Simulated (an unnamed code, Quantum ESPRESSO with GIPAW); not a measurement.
# NaOH: from the crystal structure to its NMR spectrum

The task is to compute NMR shifts of NaOH site by site and to simulate its spectra.

Main program and level: Quantum ESPRESSO with GIPAW 8.0dev (patched build); DFT, PBEsol, plane-wave PAW (pslibrary 1.0.0 recipes), scalar-relativistic, GIPAW; a patched development version of the program.

### Step 1. Set-up

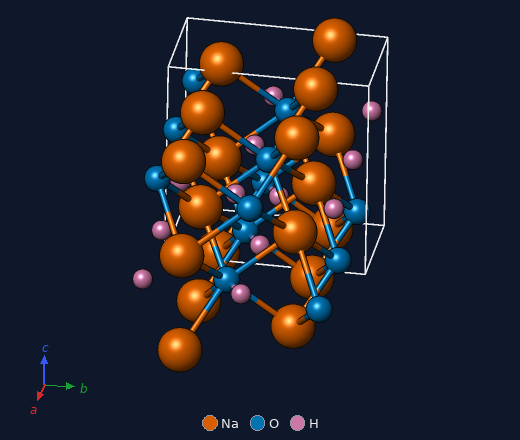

Start, viewed slightly off an axis; sodium orange, oxygen blue, hydrogen pink. 3×1×1 cells are drawn. Bonds to atoms that aren't drawn are left out. Some periodic images of atoms are drawn too.

The cell is a computed entry of the Materials Project; it need not be the form that is stable at ambient conditions.

This structure had its atoms relaxed beforehand (DFT, PBEsol, plane-wave PAW (pslibrary 1.0.0 recipes), Quantum ESPRESSO with GIPAW), starting from the database entry, since shieldings follow bond lengths closely.

### Step 2. The SCF step

The shielding is a linear response of the occupied states, which this run provides. It is converged far beyond what an energy needs, since the response uses the wavefunctions themselves. No empty states are asked for: the response is solved without them. The mesh has a spacing of 0.36 Å⁻¹ at most. The PAW files were made with ld1.x from the pslibrary 1.0.0 recipes, with GIPAW reconstruction switched on.

scf.in

```
&control
  calculation = 'scf'
  prefix = 'x'
  outdir = './tmp/'
  pseudo_dir = './'
/
&system
  ibrav = 0
  nat = 12
  ntyp = 3
  ecutwfc = 75
  ecutrho = 450
  nbnd = 32
/
&electrons
  conv_thr = 1.0d-10
  mixing_beta = 0.7
  electron_maxstep = 100
/
ATOMIC_SPECIES
  Na 22.990 Na.pbesol-spn-kjpaw_psl.1.0.0-gipaw.UPF
  O 15.999 O.pbesol-n-kjpaw_psl.1.0.0-gipaw.UPF
  H 1.008 H.pbesol-kjpaw_psl.1.0.0-gipaw.UPF
CELL_PARAMETERS angstrom
  3.12594678 0.00000000 0.00000000
  0.00000000 5.86711262 0.00000000
  0.00000000 0.00000000 6.10433792
ATOMIC_POSITIONS crystal
  Na 0.84107580 0.25000000 0.50000000
  Na 0.15892420 0.75000000 0.00000000
  Na 0.15892420 0.75000000 0.50000000
  Na 0.84107580 0.25000000 0.00000000
  O 0.70512600 0.92756419 0.25000000
  O 0.29487400 0.07243581 0.75000000
  O 0.70512600 0.57243581 0.75000000
  O 0.29487400 0.42756419 0.25000000
  H 0.44730538 0.02268569 0.25000000
  H 0.55269462 0.97731431 0.75000000
  H 0.44730538 0.47731431 0.75000000
  H 0.55269462 0.52268569 0.25000000
K_POINTS automatic
  6 3 3 1 1 1
```

Command:

```sh
$ mpirun -np 4 pw.x -nk 4 -in scf.in > scf.out
```

What it wrote:

```text
using ibrav=0 with symmetry is DISCOURAGED, use correct ibrav instead

     bravais-lattice index     =            0
     lattice parameter (alat)  =       5.9072  a.u.
     unit-cell volume          =     755.5117 (a.u.)^3
     number of atoms/cell      =           12
     number of atomic types    =            3
     number of electrons       =        64.00
     number of Kohn-Sham states=           32
     kinetic-energy cutoff     =      75.0000  Ry
     charge density cutoff     =     450.0000  Ry
     scf convergence threshold =      1.0E-10
     mixing beta               =       0.7000
     number of iterations used =            8  plain     mixing
     Exchange-correlation= SLA-PW-PSX-PSC
                           (   1   4  10   8   0   0   0)
[...]
Na                9.00    22.99000     Na( 1.00)
     O                 6.00    15.99900     O ( 1.00)
     H                 1.00     1.00800     H ( 1.00)

      8 Sym. Ops., with inversion, found ( 6 have fractional translation)
[...]
number of k points=    12
[...]
Dense  grid:   121793 G-vectors     FFT dimensions: (  40,  80,  80)

     Smooth grid:    66347 G-vectors     FFT dimensions: (  36,  64,  64)

     Initial potential from superposition of free atoms

     starting charge      63.9742, renormalised to      64.0000
     Starting wfcs are   40 randomized atomic wfcs

     Self-consistent Calculation

     iteration #  1     ecut=    75.00 Ry     beta= 0.70
     Davidson diagonalization with overlap
     ethr =  1.00E-02,  avg # of iterations =  2.0

     total energy              =    -602.47963147 Ry
     estimated scf accuracy    <       2.08302312 Ry

     iteration #  2     ecut=    75.00 Ry     beta= 0.70
     Davidson diagonalization with overlap
     ethr =  3.25E-03,  avg # of iterations =  5.8

     total energy              =    -603.38608917 Ry
     estimated scf accuracy    <       2.08983511 Ry

     iteration #  3     ecut=    75.00 Ry     beta= 0.70
     Davidson diagonalization with overlap
     ethr =  3.25E-03,  avg # of iterations =  2.0

     total energy              =    -603.17657227 Ry
     estimated scf accuracy    <       0.49859959 Ry

[...]
total energy              =    -603.69062813 Ry
[...]
iteration # 21     ecut=    75.00 Ry     beta= 0.70
     Davidson diagonalization with overlap
     ethr =  1.33E-11,  avg # of iterations =  5.5

     total energy              =    -603.69062813 Ry
     estimated scf accuracy    <          7.0E-10 Ry

     iteration # 22     ecut=    75.00 Ry     beta= 0.70
     Davidson diagonalization with overlap
     ethr =  1.09E-12,  avg # of iterations =  9.7

     End of self-consistent calculation
     [one-electron energies left out]

!    total energy              =    -603.69062813 Ry
     total all-electron energy =     -1901.672140 Ry
     estimated scf accuracy    <          6.4E-11 Ry

     The total energy is the sum of the following terms:
     one-electron contribution =    -310.30827023 Ry
     hartree contribution      =     184.67450844 Ry
     xc contribution           =     -90.34305817 Ry
     ewald contribution        =    -294.00952005 Ry
     one-center paw contrib.   =     -93.70428813 Ry

     convergence has been achieved in  22 iterations
[...]
JOB DONE.
```

Wall time 35 s (4 MPI ranks of Arm Neoverse V2, shared host); peak memory 0.62 GiB.

It converged in 22 cycles to an estimated accuracy of 6e-11 Ry, on 12 irreducible k-points.

### Step 3. GIPAW: job nmr

A uniform field breaks periodicity, so gipaw.x applies it as a wave of small q and takes the limit. It solves for the first-order states, builds the induced current and gets the field at each nucleus by Biot–Savart; the PAW spheres add what the smooth waves miss near the nuclei. pawproj makes the reconstruction use the PAW data sets' own projectors.

nmr.in

```
&inputgipaw
  job = 'nmr'
  prefix = 'x'
  tmp_dir = './tmp/'
  restart_mode = 'from_scratch'
  verbosity = 'low'
  q_gipaw = 0.01
  spline_ps = .true.
  conv_threshold = 1.0d-11
  use_nmr_macroscopic_shape = .false.
  pawproj(1) = .true.
  pawproj(2) = .true.
  pawproj(3) = .true.
/
```

Command:

```sh
$ mpirun -np 4 gipaw.x -in nmr.in > nmr.out
```

What it wrote:

```text
[banner, memory and clock lines left out]
[a note of our patched build left out]

     Parallelizing q-star over 1 images

     IMPORTANT: XC functional enforced from input :
     Exchange-correlation= PBESOL
                           (   1   4  10   8   0   0   0)
     Any further DFT definition will be discarded
     Please, verify this is what you really want

[...]
projs nearly linearly dependent: l=0  n1,n2= 1, 2  s=  0.99970544
[...]
alpha_pv=     97.3892 eV

     spline_ps is .false., expect some extrapolation errors

     q-space interpolation up to    90.00 Rydberg

     GIPAW job: nmr
     NMR macroscopic correction: no
[...]
Computing the magnetic susceptibility     isolve=0    ethr=  0.1000E-10
     Starting from scratch
     k-point #    1 of    12      pool #  1    cpu time:       0.6
[...]
End of magnetic susceptibility calculation

     f-sum rule (1st term):
           -51.3678          0.0000          0.0000
             0.0000        -51.3173          0.0000
             0.0000          0.0000        -51.2764

     f-sum rule (2nd term):
            -2.1769          0.0000          0.0000
             0.0000         -2.2223          0.0000
             0.0000          0.0000         -2.2677

     f-sum rule (should be   -53.5437):
           -53.5447          0.0000          0.0000
             0.0000        -53.5395          0.0000
             0.0000          0.0000        -53.5441

[... susceptibilities left out ...]
     Contributions to the NMR chemical shifts: -------------------------------

     Macroscopic shape contribution in ppm:                    0.00
             0.0000          0.0000          0.0000
             0.0000          0.0000          0.0000
             0.0000          0.0000          0.0000

     Core contribution in ppm:

     Atom  1  Na  pos: (  0.841076  0.469227  0.976398)  core sigma:         376.66
     Atom  2  Na  pos: (  0.158924  1.407681  0.000000)  core sigma:         376.66
     Atom  3  Na  pos: (  0.158924  1.407681  0.976398)  core sigma:         376.66
     Atom  4  Na  pos: (  0.841076  0.469227  0.000000)  core sigma:         376.66
     Atom  5  O   pos: (  0.705126  1.740952  0.488199)  core sigma:         270.50
     Atom  6  O   pos: (  0.294874  0.135955  1.464597)  core sigma:         270.50
     Atom  7  O   pos: (  0.705126  1.074409  1.464597)  core sigma:         270.50
     Atom  8  O   pos: (  0.294874  0.802498  0.488199)  core sigma:         270.50
     Atom  9  H   pos: (  0.447305  0.042579  0.488199)  core sigma:           0.00
     Atom 10  H   pos: (  0.552695  1.834328  1.464597)  core sigma:           0.00
     Atom 11  H   pos: (  0.447305  0.895875  1.464597)  core sigma:           0.00
     Atom 12  H   pos: (  0.552695  0.981033  0.488199)  core sigma:           0.00

     Bare contribution in ppm:

     Atom  1  Na  pos: (  0.841076  0.469227  0.976398)  bare sigma:         122.42
[...]
Atom  2  Na  pos: (  0.158924  1.407681  0.000000)  bare sigma:         122.42
[...]
Atom  3  Na  pos: (  0.158924  1.407681  0.976398)  bare sigma:         122.42
[...]
Atom  4  Na  pos: (  0.841076  0.469227  0.000000)  bare sigma:         122.42
[...]
Atom  5  O   pos: (  0.705126  1.740952  0.488199)  bare sigma:          68.93
[...]
Atom  6  O   pos: (  0.294874  0.135955  1.464597)  bare sigma:          68.93
[...]
Atom  7  O   pos: (  0.705126  1.074409  1.464597)  bare sigma:          68.93
[...]
Atom  8  O   pos: (  0.294874  0.802498  0.488199)  bare sigma:          68.93
[...]
Atom  9  H   pos: (  0.447305  0.042579  0.488199)  bare sigma:          21.33
[...]
Atom 10  H   pos: (  0.552695  1.834328  1.464597)  bare sigma:          21.33
[...]
Atom 11  H   pos: (  0.447305  0.895875  1.464597)  bare sigma:          21.33
[...]
Atom 12  H   pos: (  0.552695  0.981033  0.488199)  bare sigma:          21.33
[...]
Diamagnetic contribution in ppm:

     Atom  1  Na  pos: (  0.841076  0.469227  0.976398)  dia sigma:         108.07
[...]
Atom  2  Na  pos: (  0.158924  1.407681  0.000000)  dia sigma:         108.07
[...]
Atom  3  Na  pos: (  0.158924  1.407681  0.976398)  dia sigma:         108.07
[...]
Atom  4  Na  pos: (  0.841076  0.469227  0.000000)  dia sigma:         108.07
[...]
Atom  5  O   pos: (  0.705126  1.740952  0.488199)  dia sigma:          17.58
[...]
Atom  6  O   pos: (  0.294874  0.135955  1.464597)  dia sigma:          17.58
[...]
Atom  7  O   pos: (  0.705126  1.074409  1.464597)  dia sigma:          17.58
[...]
Atom  8  O   pos: (  0.294874  0.802498  0.488199)  dia sigma:          17.58
[...]
Atom  9  H   pos: (  0.447305  0.042579  0.488199)  dia sigma:           1.03
[...]
Atom 10  H   pos: (  0.552695  1.834328  1.464597)  dia sigma:           1.03
[...]
Atom 11  H   pos: (  0.447305  0.895875  1.464597)  dia sigma:           1.03
[...]
Atom 12  H   pos: (  0.552695  0.981033  0.488199)  dia sigma:           1.03
[...]
Paramagnetic contribution in ppm:

     Atom  1  Na  pos: (  0.841076  0.469227  0.976398)  para sigma:         569.87
[...]
Atom  2  Na  pos: (  0.158924  1.407681  0.000000)  para sigma:         569.87
[...]
Atom  3  Na  pos: (  0.158924  1.407681  0.976398)  para sigma:         569.87
[...]
Atom  4  Na  pos: (  0.841076  0.469227  0.000000)  para sigma:         569.87
[...]
Atom  5  O   pos: (  0.705126  1.740952  0.488199)  para sigma:         104.69
[...]
Atom  6  O   pos: (  0.294874  0.135955  1.464597)  para sigma:         104.69
[...]
Atom  7  O   pos: (  0.705126  1.074409  1.464597)  para sigma:         104.69
[...]
Atom  8  O   pos: (  0.294874  0.802498  0.488199)  para sigma:         104.69
[...]
Atom  9  H   pos: (  0.447305  0.042579  0.488199)  para sigma:           0.00
[...]
Atom 10  H   pos: (  0.552695  1.834328  1.464597)  para sigma:           0.00
[...]
Atom 11  H   pos: (  0.447305  0.895875  1.464597)  para sigma:           0.00
[...]
Atom 12  H   pos: (  0.552695  0.981033  0.488199)  para sigma:           0.00
[...]
Paramagnetic US occ-occ contribution in ppm:

     Atom  1  Na  pos: (  0.841076  0.469227  0.976398)  para_oo sigma:          -2.20
[...]
Atom  2  Na  pos: (  0.158924  1.407681  0.000000)  para_oo sigma:          -2.20
[...]
Atom  3  Na  pos: (  0.158924  1.407681  0.976398)  para_oo sigma:          -2.20
[...]
Atom  4  Na  pos: (  0.841076  0.469227  0.000000)  para_oo sigma:          -2.20
[...]
Atom  5  O   pos: (  0.705126  1.740952  0.488199)  para_oo sigma:          -0.73
[...]
Atom  6  O   pos: (  0.294874  0.135955  1.464597)  para_oo sigma:          -0.73
[...]
Atom  7  O   pos: (  0.705126  1.074409  1.464597)  para_oo sigma:          -0.73
[...]
Atom  8  O   pos: (  0.294874  0.802498  0.488199)  para_oo sigma:          -0.73
[...]
Atom  9  H   pos: (  0.447305  0.042579  0.488199)  para_oo sigma:           0.00
[...]
Atom 10  H   pos: (  0.552695  1.834328  1.464597)  para_oo sigma:           0.00
[...]
Atom 11  H   pos: (  0.447305  0.895875  1.464597)  para_oo sigma:           0.00
[...]
Atom 12  H   pos: (  0.552695  0.981033  0.488199)  para_oo sigma:           0.00
[...]
Paramagnetic US L_R Q_R contribution in ppm:

     Atom  1  Na  pos: (  0.841076  0.469227  0.976398)  para_lq sigma:        -662.36
[...]
Atom  2  Na  pos: (  0.158924  1.407681  0.000000)  para_lq sigma:        -662.36
[...]
Atom  3  Na  pos: (  0.158924  1.407681  0.976398)  para_lq sigma:        -662.36
[...]
Atom  4  Na  pos: (  0.841076  0.469227  0.000000)  para_lq sigma:        -662.36
[...]
Atom  5  O   pos: (  0.705126  1.740952  0.488199)  para_lq sigma:        -214.89
[...]
Atom  6  O   pos: (  0.294874  0.135955  1.464597)  para_lq sigma:        -214.89
[...]
Atom  7  O   pos: (  0.705126  1.074409  1.464597)  para_lq sigma:        -214.89
[...]
Atom  8  O   pos: (  0.294874  0.802498  0.488199)  para_lq sigma:        -214.89
[...]
Atom  9  H   pos: (  0.447305  0.042579  0.488199)  para_lq sigma:           0.00
[...]
Atom 10  H   pos: (  0.552695  1.834328  1.464597)  para_lq sigma:           0.00
[...]
Atom 11  H   pos: (  0.447305  0.895875  1.464597)  para_lq sigma:           0.00
[...]
Atom 12  H   pos: (  0.552695  0.981033  0.488199)  para_lq sigma:           0.00
[...]
Total NMR chemical shifts in ppm: ---------------------------------------
     (adopting the Simpson convention for anisotropy and asymmetry)-----------

     Atom  1  Na  pos: (  0.841076  0.469227  0.976398)  Total sigma:         512.44
           508.9320         -0.0000         -0.0000
            -0.0000        512.0991         -2.9844
            -0.0000         -1.6346        516.2956

     Na      1    anisotropy:      7.31    eta:    0.4400
[...]
Atom  2  Na  pos: (  0.158924  1.407681  0.000000)  Total sigma:         512.44
[... its tensor is left out ...]
     Atom  3  Na  pos: (  0.158924  1.407681  0.976398)  Total sigma:         512.44
[... its tensor is left out ...]
     Atom  4  Na  pos: (  0.841076  0.469227  0.000000)  Total sigma:         512.44
[... its tensor is left out ...]
     Atom  5  O   pos: (  0.705126  1.740952  0.488199)  Total sigma:         246.08
           263.9358        -16.9099          0.0000
           -15.6961        251.3537          0.0000
             0.0000          0.0000        222.9405

     O       5    anisotropy:     43.56    eta:    0.5932
[...]
Atom  6  O   pos: (  0.294874  0.135955  1.464597)  Total sigma:         246.08
[... its tensor is left out ...]
     Atom  7  O   pos: (  0.705126  1.074409  1.464597)  Total sigma:         246.08
[... its tensor is left out ...]
     Atom  8  O   pos: (  0.294874  0.802498  0.488199)  Total sigma:         246.08
[... its tensor is left out ...]
     Atom  9  H   pos: (  0.447305  0.042579  0.488199)  Total sigma:          22.36
            28.1445         -6.8679         -0.0000
            -6.5781         22.8316         -0.0000
            -0.0000          0.0000         16.1124

     H       9    anisotropy:     15.53    eta:    0.2073
[...]
Atom 10  H   pos: (  0.552695  1.834328  1.464597)  Total sigma:          22.36
[... its tensor is left out ...]
     Atom 11  H   pos: (  0.447305  0.895875  1.464597)  Total sigma:          22.36
[... its tensor is left out ...]
     Atom 12  H   pos: (  0.552695  0.981033  0.488199)  Total sigma:          22.36
[... its tensor is left out ...]
```

Wall time 6.8 min (4 MPI ranks); peak memory 0.41 GiB; 27 min of CPU time.

The f-sum rule is met to 0.0042 of 53.5 (0.008 %). Converged shieldings require that this miss be small, but a small miss does not prove them.

From the symmetric part of each tensor, with principal values σ11 ≤ σ22 ≤ σ33: σ_iso is their mean, the span is σ33 − σ11 and the skew 3(σ_iso − σ22)/span. (gipaw.x prints an anisotropy in another convention.)

```
site  atom no.  atoms in cell  σ_iso (ppm)  span (ppm)  skew
  Na         1              4        512.4         8.4  0.49
   O         5              4        246.1        52.2  0.34
   H         9              4        22.36       16.60  0.74
```

The macroscopic shape term is switched off. For a spherical sample the valence susceptibility of this run would add about 8 ppm to every site, a rough estimate, since the susceptibility converges slowly and lacks part of the PAW terms. Differences within the crystal don't depend on it, but shieldings of different compounds can't be compared to better than a few ppm without it.

In this run the largest span is that of O (site symmetry m), with principal values 222.9, 240.2 and 275.1 ppm. On O the most shielded direction lies along its short bond to H. On H the most shielded direction lies along its short bond to O.

How the isotropic values are made up (ppm). The core part is that of the free atom's core; bare is the current of the smooth valence states; the last two are what the PAW spheres add to the diamagnetic and the paramagnetic current:

```csv
site,core,bare,"reconstruction, dia","reconstruction, para"
Na,376.7,122.4,108.1,-94.7
O,270.5,68.9,17.6,-110.9
H,0.0,21.3,1.0,0.0
```

(Part 1 of 2 ends here.)

[Banner, clock, file and message-heading lines were taken out of the pw.x and gipaw.x logs.]

[Logs are printed without paths, hosts, clocks, repeated set-up lines and the standing remarks that a program may print on its own settings, such as how far it seeks lower states.]

[Hosts, paths, dates, database ids (printed as entryN), source tags and the programs' standing remarks are cut or masked in the printed files.]

[Where no reference line passes its bar on scatter, no shift is given, so a measured shift of this compound may stand uncompared.]
